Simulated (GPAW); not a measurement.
# SrLiAlO3: what the settings do to the optical spectrum

How far do the settings move the optical read-outs of SrLiAlO3?

Calculated with GPAW 26.7.0; DFT, RPBE, plane-wave PAW (GPAW data sets), scalar-relativistic, RPA, optical limit.

## (1) The starting structure

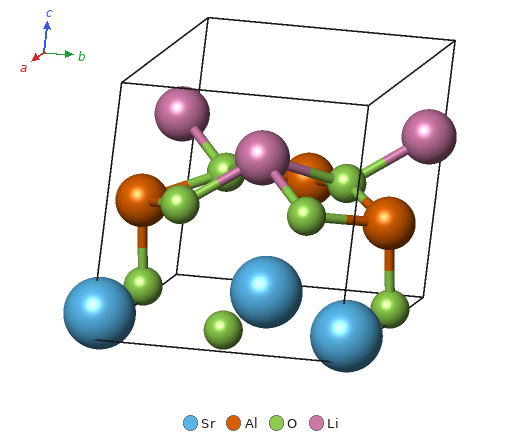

The cell as given, slightly off an axis (strontium blue, aluminium orange, oxygen green, lithium pink). This picture shows the conventional cell, with its axes. Some periodic images of atoms are drawn too.

As a file:

```cif
data_structure
_symmetry_space_group_name_H-M 'P 1'
_symmetry_Int_Tables_number 1
_cell_length_a 3.6997
_cell_length_b 3.6997
_cell_length_c 5.2025
_cell_angle_alpha 105.087
_cell_angle_beta 105.087
_cell_angle_gamma 90.233
_cell_volume 66.19
loop_
_atom_site_label
_atom_site_type_symbol
_atom_site_fract_x
_atom_site_fract_y
_atom_site_fract_z
_atom_site_occupancy
Sr1 Sr 0.91697 0.91697 0.08117 1
Al2 Al 0.55317 0.55317 0.42817 1
O3 O 0.08313 0.59554 0.50646 1
O4 O 0.40544 0.40544 0.05717 1
O5 O 0.59554 0.08313 0.50646 1
Li6 Li 0.17908 0.17908 0.67056 1
```

## (2) Ground state

The self-consistent density comes first; it also tells whether there is a gap, which decides the occupations and the need for a Drude term.

This step: DFT, RPBE, plane-wave PAW (GPAW data sets), scalar-relativistic, ground state (GPAW 26.7.0).

Contents of gs.py:

```python
from ase import Atoms
from ase.dft.bandgap import bandgap
from gpaw import GPAW, PW, FermiDirac

atoms = Atoms(['Sr', 'Al', 'O', 'O', 'O', 'Li'],
              cell=[[2.610772795600, -2.621418079000, 0.000000000000],
                    [2.610772795600, 2.621418079000, 0.000000000000],
                    [-1.919005163300, 0.000000000000, 4.835659245800]],
              scaled_positions=[[0.916969000000, 0.916969000000, 0.081173000000],
                                [0.553169000000, 0.553169000000, 0.428171000000],
                                [0.083134000000, 0.595539000000, 0.506464000000],
                                [0.405444000000, 0.405444000000, 0.057169000000],
                                [0.595539000000, 0.083134000000, 0.506464000000],
                                [0.179080000000, 0.179080000000, 0.670557000000]],
              pbc=[True, True, True])
atoms.calc = GPAW(mode=PW(400), xc='RPBE', kpts={'size': (6, 6, 5), 'gamma': True},
                  occupations=FermiDirac(0.05), maxiter=150, txt='gs.txt')
print('energy (eV)', atoms.get_potential_energy())
print('Fermi level (eV)', atoms.calc.get_fermi_level())
print('valence electrons', atoms.calc.get_number_of_electrons())
print('gap (eV)', bandgap(atoms.calc, output=None)[0])
print('direct gap (eV)', bandgap(atoms.calc, direct=True, output=None)[0])
atoms.calc.write('gs.gpw')
```

Launch:

```bash
OMP_NUM_THREADS=1 python gs.py
```

Numbers of over 12 decimals in the logs are rounded to 6 here.

The program printed:

```text
__  _  _
 | _ |_)|_||  |
 |__||  | ||/\| - 26.7.0

Versions:
  Python: 3.12.14
  ASE:    3.29.0
  Numpy:  2.5.5
  Scipy:  1.18.1
  Libxc:  7.0.0

Input parameters:
  mode=PW(ecut=400.0),
  kpts=MonkhorstPack(size=(6, 6, 5), gamma=True),
  maxiter=150,
  occupations=Occupations(name='fermi-dirac', width=0.05, fixmagmom=False),
  xc=XC(name='RPBE')

Diagonalizing LCAO Hamiltonian
Converting LCAO to pw mode

        Li  O
[...]
|         22 |        14.448 |     0.000 |
|         23 |        17.153 |     0.000 |

Gap: 3.010 eV
Transition (v -> c):
  (s=0, k=54, n=15, [0.50, 0.50, 0.40]) -> (s=0, k=0, n=16, [0.00, 0.00, 0.00])
Direct/indirect transitions are different
Direct gap: 4.064 eV
Transition at: (s=0, k=0, n=15, [0.00, 0.00, 0.00])

--- standard output ---
energy (eV) -30.743700
Fermi level (eV) 7.499102
valence electrons 32.0
gap (eV) 3.010347
direct gap (eV) 4.064482
[key lines of the parts left out:]
Converged in 10 steps
Free energy:     -30.743700
dipole moment: (12.645493, -0.000000, -16.817115)  # |e|*Ang
```

It took 20 s on 1 thread of Intel Xeon 6975P-C (Granite Rapids), shared host; peak memory 0.18 GiB.

This step gave:

| Item | Value |
| --- | --- |
| energy | -30.74 eV |
| Fermi energy | 7.499 eV |
| gap on the k-mesh | 3.010 eV |
| direct gap on the mesh | 4.064 eV |
| electrons | 32 |

There is a gap, 3.01 eV on this mesh (points off the mesh can give less), so no carriers' term is needed.

## (3) Bands for the response

At the fixed density, many empty bands are solved on the mesh of the response, since the spectrum sums over them.

This step: DFT, RPBE, plane-wave PAW (GPAW data sets), scalar-relativistic, bands at fixed density (GPAW 26.7.0).

Contents of nscf.py:

```python
from ase.dft.bandgap import bandgap
from gpaw import GPAW, FermiDirac

calc = GPAW('gs.gpw').fixed_density(kpts={'size': (8, 8, 6), 'gamma': True}, nbands=46, convergence={'bands': 40},
                                    occupations=FermiDirac(0.001), txt='nscf.txt')
print('gap (eV)', bandgap(calc, output=None)[0])
print('direct gap (eV)', bandgap(calc, direct=True, output=None)[0])
print('top band over the Fermi level (eV)', min(calc.get_eigenvalues(kpt=k)[39] for k in range(len(calc.get_ibz_k_points()))) - calc.get_fermi_level())
calc.write('full.gpw', mode='all')
```

Launch:

```bash
OMP_NUM_THREADS=1 python nscf.py
```

The program printed:

```text
Diagonalizing LCAO Hamiltonian
Converting LCAO to pw mode
convergence criteria:
- Maximum integral of absolute [eigenst]ate change: 4e-08 eV^2 / valence electron
maximum number of iterations: 150

SCF iterations
|iter     |      energy | eigst |  dens |
|iter:   1||             | +3.05 |       |
|iter:   2||             | +1.76 |       |
|iter:   3||             | +0.76 |       |
[...]
|iter:  11||             | -6.54 |       |
|iter:  12||             | -7.25 |       |
|iter:  13||             | -7.87c|       |
SCF steps: 13
  __  _  _
 | _ |_)|_||  |
 |__||  | ||/\| - 26.7.0

Versions:
  Python: 3.12.14
  ASE:    3.29.0
  Numpy:  2.5.5
  Scipy:  1.18.1
  Libxc:  7.0.0

Input parameters:
  mode=PW(ecut=400.0),
  convergence={'bands': 40},
  gpts=array([18, 18, 24]),
  kpts=MonkhorstPack(size=(8, 8, 6), gamma=True),
  maxiter=150,
  nbands=46,
  occupations=Occupations(name='fermi-dirac', width=0.001, fixmagmom=False),
  parallel={},
  xc=XC(name='RPBE')

--- standard output ---
gap (eV) 3.010109
direct gap (eV) 4.064482
top band over the Fermi level (eV) 21.729785
```

The job ended after 78 s (1 thread; peak memory 0.3 GiB).

## (4) Dielectric function, RPA

Transitions between filled and empty bands, summed over the zone, give the optical response, so mesh, band count and broadening shape it.

The induced potential is part of this response.

This step: DFT, RPBE, plane-wave PAW (GPAW data sets), scalar-relativistic, RPA, optical limit (GPAW 26.7.0).

Contents of df.py:

```python
from gpaw.response.df import DielectricFunction

df = DielectricFunction('full.gpw', frequencies={'type': 'nonlinear', 'domega0': 0.03, 'omega2': 8},
                        ecut=30,
                        eta=0.05,
                        nbands=40,
                        txt='df.txt')
for direction in ['x', 'y', 'z']:
    df.get_dielectric_function(xc='RPA', direction=direction, filename=f'df_{direction}.csv')
```

Launch:

```bash
OMP_NUM_THREADS=1 python df.py
```

The program printed:

```text
Using integrator: PointIntegrator
NonLinearFrequencyDescriptor(from 0.000 to 59.487 eV, 487 points)
Nonperiodic BCs:  [False False False]
Using integrator: PointIntegrator
NonLinearFrequencyDescriptor(from 0.000 to 59.487 eV, 487 points)
Nonperiodic BCs:  [False False False]

Calculating chi0 body with:
    Ground state adapter containing:
    Number of spins: 1
    Number of kpoints: 384
    Number of irreducible kpoints: 114
    Number of completely occupied states: 16
    Number of partially occupied states: 16

    Linear response parametrization:
    q_c: [0.0, 0.0, 0.0]
[...]
Calculating chi0 optical extensions with:
    Ground state adapter containing:
    Number of spins: 1
    Number of kpoints: 384
    Number of irreducible kpoints: 114
    Number of completely occupied states: 16
    Number of partially occupied states: 16

    Linear response parametrization:
    Number of frequency points: 487
    Planewave cutoff: 30.0
    Number of bands: 40
    Number of planewaves: 31
    Broadening (eta): 0.05
Integrating chi0 head and wings.

Symmetries of q_c:
    Direct symmetries (Uq -> q): 2
    Indirect symmetries (TUq -> q): 2
In total 4 allowed symmetries.

114 groups of equivalent kpoints. 70.3125% reduction.

Integral kind: spectral function wings
```

It took 11 s on 1 thread; peak memory 0.28 GiB.

Numbers from this step:

```
electronic dielectric constant ε∞, mean over x, y and z (by symmetry where fewer were run) : 3.379
```

The Im ε has structure finer than the step of the table below, so its rows give means over 2 eV, whole bins alone (the curve runs from 0 to 21.6 eV). Peaks (eV: height): E ∥ x 4.8: 1.56, 5.3: 2.36, 7.7: 4.08, 8.8: 5.50, 15.1: 3.32; E ∥ y 4.7: 1.85, 5.4: 2.10, 6.0: 2.42, 7.6: 4.15, 8.8: 4.71, 9.3: 4.63, 14.5: 2.69; E ∥ z 6.3: 3.63, 7.8: 4.58, 8.2: 3.96, 9.1: 3.8, 12.8: 1.96, 15.0: 2.59, 17.4: 2.08.

Sum at mesh points, not converged in k; values under the direct gap are tails of Lorentzian lines. Table of Im ε by photon energy; means over each step:

```
photon energy (eV)    E ∥ x    E ∥ y    E ∥ z
                 2  0.00906  0.00910  0.00729
                 4    0.420    0.424    0.115
                 6     1.90     1.86     2.21
                 8     3.76     3.74     3.51
                10     3.06     3.04     2.03
                12     1.53     1.57     1.68
                14     2.21     2.07     1.63
                16     2.23     2.08     1.82
                18     1.44     1.37     1.80
                20     1.16     1.08     1.09
```

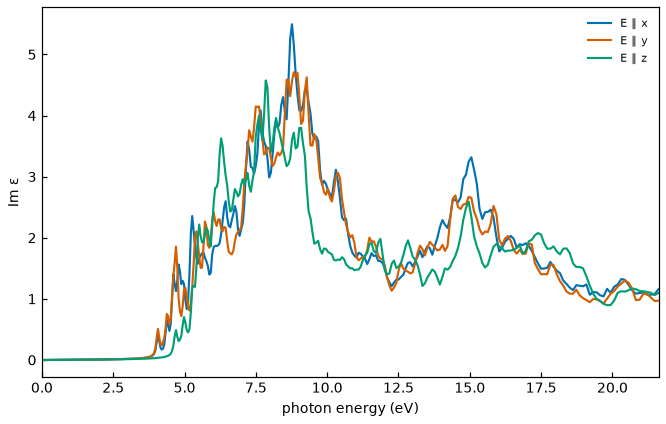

Im ε against photon energy.

## (5) Fewer bands

The geometry of step 4 again, with the band count changed.

How many empty bands does the window need?

df.py: that of step 4 with these lines changed.

```diff
@@ -5,5 +5,5 @@
                         eta=0.05,
-                        nbands=40,
+                        nbands=24,
                         txt='df.txt')
-for direction in ['x', 'y', 'z']:
+for direction in ['x']:
     df.get_dielectric_function(xc='RPA', direction=direction, filename=f'df_{direction}.csv')
```

Launch:

```bash
OMP_NUM_THREADS=1 python df.py
```

The program printed:

```text
Using integrator: PointIntegrator
NonLinearFrequencyDescriptor(from 0.000 to 45.517 eV, 453 points)
Nonperiodic BCs:  [False False False]
Using integrator: PointIntegrator
NonLinearFrequencyDescriptor(from 0.000 to 45.517 eV, 453 points)
Nonperiodic BCs:  [False False False]

Calculating chi0 body with:
    Ground state adapter containing:
    Number of spins: 1
    Number of kpoints: 384
    Number of irreducible kpoints: 114
    Number of completely occupied states: 16
    Number of partially occupied states: 16

    Linear response parametrization:
    q_c: [0.0, 0.0, 0.0]
[...]
Calculating chi0 optical extensions with:
    Ground state adapter containing:
    Number of spins: 1
    Number of kpoints: 384
    Number of irreducible kpoints: 114
    Number of completely occupied states: 16
    Number of partially occupied states: 16

    Linear response parametrization:
    Number of frequency points: 453
    Planewave cutoff: 30.0
    Number of bands: 24
    Number of planewaves: 31
    Broadening (eta): 0.05
Integrating chi0 head and wings.

Symmetries of q_c:
    Direct symmetries (Uq -> q): 2
    Indirect symmetries (TUq -> q): 2
In total 4 allowed symmetries.

114 groups of equivalent kpoints. 70.3125% reduction.

Integral kind: spectral function wings
```

It took 6.7 s on 1 thread; peak memory 0.28 GiB.

Numbers from this step:

- electronic dielectric constant ε∞ along x: 2.981

The runs together. Table of Im ε by photon energy; read off at these points:

```csv
photon energy (eV),base run,fewer bands
0.0,0,0
1.0,0.00355,0.00342
2.0,0.00833,0.00807
3.0,0.0178,0.0174
4.0,0.223,0.221
5.0,1.14,1.13
6.0,1.80,1.81
7.0,2.16,2.20
7.2,3.50,3.57
7.7,3.90,4.00
8.0,3.03,3.11
8.5,4.13,4.26
8.8,5.32,-
9.0,4.18,-
10.0,2.82,-
10.3,3.10,-
11.0,1.69,-
12.0,1.52,-
13.0,1.53,-
14.0,2.24,-
15.0,3.28,-
16.0,1.85,-
17.0,1.89,-
18.0,1.49,-
19.0,1.21,-
20.0,1.15,-
21.0,1.10,-
```

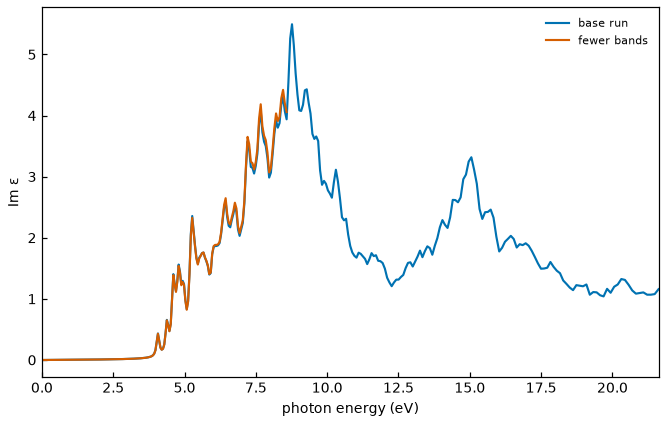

Im ε, plotted against photon energy.

ε∞ along x goes from 3.47 to 2.98, at about the same cost with the bands' step included (this step alone took 6.7 s, against 11 s). The two runs hold different numbers of directions, so their times don't compare closely.

## (6) Another setting tried

In this try the input is made faulty on purpose, to show what that does.

This step: DFT, RPBE, plane-wave PAW (GPAW data sets), scalar-relativistic, linear-response TDDFT with the alda2 kernel, optical limit (GPAW 26.7.0).

Contents of df.py:

```python
from gpaw.response.df import DielectricFunction

df = DielectricFunction('full.gpw', frequencies={'type': 'nonlinear', 'domega0': 0.03, 'omega2': 8},
                        ecut=30,
                        eta=0.05,
                        nbands=40,
                        txt='df.txt')
for direction in ['x']:
    df.get_dielectric_function(xc='ALDA2', direction=direction, filename=f'df_{direction}.csv')
```

Launch:

```bash
OMP_NUM_THREADS=1 python df.py
```

The program printed:

```text
Using integrator: PointIntegrator
NonLinearFrequencyDescriptor(from 0.000 to 59.487 eV, 487 points)
Nonperiodic BCs:  [False False False]
Using integrator: PointIntegrator
NonLinearFrequencyDescriptor(from 0.000 to 59.487 eV, 487 points)
Nonperiodic BCs:  [False False False]

Calculating chi0 body with:
    Ground state adapter containing:
    Number of spins: 1
    Number of kpoints: 384
    Number of irreducible kpoints: 114
    Number of completely occupied states: 16
    Number of partially occupied states: 16

    Linear response parametrization:
    q_c: [0.0, 0.0, 0.0]
    Number of frequency points: 487
    Planewave cutoff: 30.0
    Number of bands: 40
    Number of planewaves: 31
    Broadening (eta): 0.05

Integrating chi0 body.

Symmetries of q_c:
    Direct symmetries (Uq -> q): 2
    Indirect symmetries (TUq -> q): 2
In total 4 allowed symmetries.

114 groups of equivalent kpoints. 70.3125% reduction.

Integral kind: spectral function

Calculating chi0 optical extensions with:
    Ground state adapter containing:
    Number of spins: 1
    Number of kpoints: 384
    Number of irreducible kpoints: 114
    Number of completely occupied states: 16
    Number of partially occupied states: 16

    Linear response parametrization:
    Number of frequency points: 487
    Planewave cutoff: 30.0
    Number of bands: 40
    Number of planewaves: 31
    Broadening (eta): 0.05
Integrating chi0 head and wings.

Symmetries of q_c:
    Direct symmetries (Uq -> q): 2
    Indirect symmetries (TUq -> q): 2
In total 4 allowed symmetries.

114 groups of equivalent kpoints. 70.3125% reduction.

Integral kind: spectral function wings

--- standard output ---
[traceback left out]
AssertionError
```

It took 13 s on 1 thread; peak memory 0.28 GiB.

The run ended with an error.

The fault put into the input: a kernel that the program lacks.

The cure is a kernel that the program knows, such as RPA or ALDA.

## (7) Scissors of 2 eV

A scissors shift moves all empty bands up rigidly, as a cheap stand-in for the quasiparticle correction.

This step: DFT, RPBE, plane-wave PAW (GPAW data sets), scalar-relativistic, RPA, optical limit (GPAW 26.7.0).

df.py: that of step 6 with these lines changed.

```diff
@@ -6,4 +6,5 @@
                         nbands=40,
+                        eshift=2,
                         txt='df.txt')
 for direction in ['x']:
-    df.get_dielectric_function(xc='ALDA2', direction=direction, filename=f'df_{direction}.csv')
+    df.get_dielectric_function(xc='RPA', direction=direction, filename=f'df_{direction}.csv')
```

Launch:

```bash
OMP_NUM_THREADS=1 python df.py
```

The program printed:

```text
Using integrator: PointIntegrator
NonLinearFrequencyDescriptor(from 0.000 to 59.487 eV, 487 points)
Nonperiodic BCs:  [False False False]
Using integrator: PointIntegrator
NonLinearFrequencyDescriptor(from 0.000 to 59.487 eV, 487 points)
Nonperiodic BCs:  [False False False]

Calculating chi0 body with:
    Ground state adapter containing:
    Number of spins: 1
    Number of kpoints: 384
    Number of irreducible kpoints: 114
    Number of completely occupied states: 16
    Number of partially occupied states: 16

    Linear response parametrization:
    q_c: [0.0, 0.0, 0.0]
[...]
Calculating chi0 optical extensions with:
    Ground state adapter containing:
    Number of spins: 1
    Number of kpoints: 384
    Number of irreducible kpoints: 114
    Number of completely occupied states: 16
    Number of partially occupied states: 16

    Linear response parametrization:
    Number of frequency points: 487
    Planewave cutoff: 30.0
    Number of bands: 40
    Number of planewaves: 31
    Broadening (eta): 0.05
Integrating chi0 head and wings.

Symmetries of q_c:
    Direct symmetries (Uq -> q): 2
    Indirect symmetries (TUq -> q): 2
In total 4 allowed symmetries.

114 groups of equivalent kpoints. 70.3125% reduction.

Integral kind: spectral function wings
```

It took 12 s on 1 thread; peak memory 0.28 GiB.

Read-outs, printed or worked out from the files:

```
electronic dielectric constant ε∞ along x : 3.051
```

The Im ε has structure finer than the step of the table below, so its rows give means over 1 eV, whole bins alone (the curve runs from 0 to 21.6 eV). Peaks (eV: height): base run 4.8: 1.56, 5.3: 2.36, 7.7: 4.08, 8.8: 5.50, 15.1: 3.32; scissors of 2 eV 7.3: 2.33, 9.7: 3.98, 10.7: 5.49, 17.1: 3.33.

The runs together. The Im ε by photon energy; means over each step:

```csv
photon energy (eV),base run,scissors of 2 eV
1,0.00360,0.00168
2,0.00850,0.00362
3,0.0188,0.00624
4,0.216,0.0105
5,1.41,0.0204
6,1.87,0.218
7,2.64,1.41
8,3.66,1.87
9,4.43,2.66
10,3.02,3.66
11,1.86,4.44
12,1.48,3.03
13,1.59,1.86
14,2.14,1.49
15,2.84,1.60
16,2.11,2.14
17,1.80,2.86
18,1.43,2.12
19,1.16,1.81
20,1.18,1.44
21,1.11,1.17
```

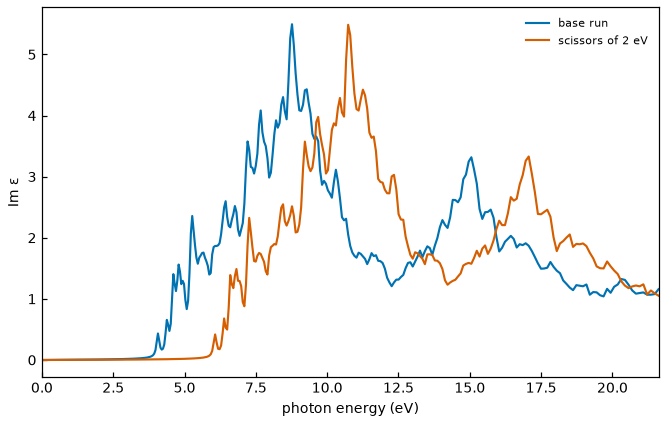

Im ε against photon energy.

ε∞ along x goes from 3.47 to 3.05, at about the same cost with the bands' step included (this step alone took 12 s, against 11 s). The two runs hold different numbers of directions, so their times don't compare closely.

(Continued in part 2 of 2.)

[Machine, clock and banner lines and Python warnings are left out of the logs.]

[Logs are printed without paths, hosts, clocks, repeated set-up lines and the standing remarks that a program may print on its own settings, such as how far it seeks lower states.]

[Hosts, paths, dates, database ids (printed as entryN), source tags and the programs' standing remarks are cut or masked in the printed files.]
